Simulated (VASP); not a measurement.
# The band structure of CdTe by rev-vdW-DF2 and TB-mBJ

CdTe in the cubic space group F4̄3m, with a = 6.552 Å. The same cell and path were run with rev-vdW-DF2 and TB-mBJ in VASP. Each set has its zero at its own valence-band top.

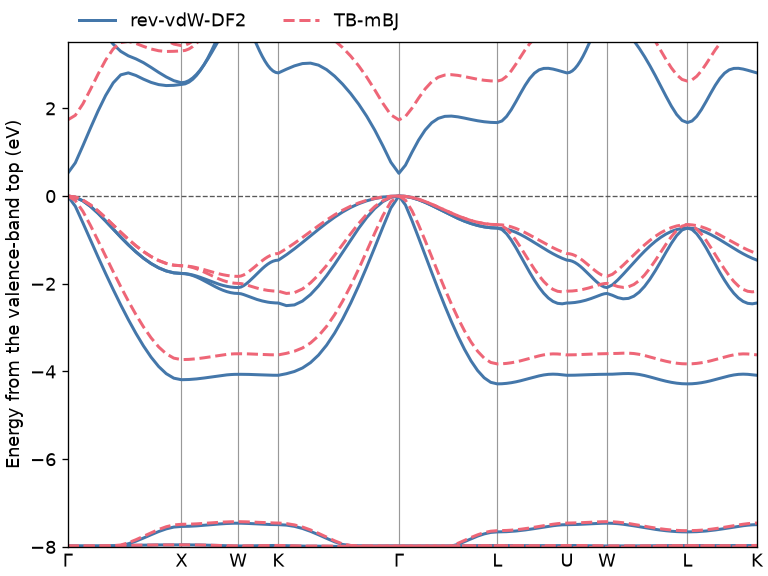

```
 functional  gap on the path (eV)  smallest vertical gap (eV)  valence top  conduction bottom
rev-vdW-DF2                  0.52                        0.52            Γ                  Γ
     TB-mBJ                  1.73                        1.73            Γ                  Γ
```

TB-mBJ gives the widest gap on this path, 1.73 eV, and rev-vdW-DF2 the narrowest, 0.52 eV: 1.21 eV apart. Both band edges stay at the same points. Spin–orbit coupling is left out; with Te in the crystal it would split and shift some of these bands, gaps included.

Values given without a source come from calculations.

Wall times of the underlying runs (VASP, SCF and bands, CdTe, 2 atoms, k-mesh 5×5×5, cutoff 400 eV), all on 2 MPI ranks of AMD EPYC 7R43 (Zen 3), shared host:

| level | wall time |
| --- | --- |
| rev-vdW-DF2 | 1.7 min |
| TB-mBJ | 2.7 min |
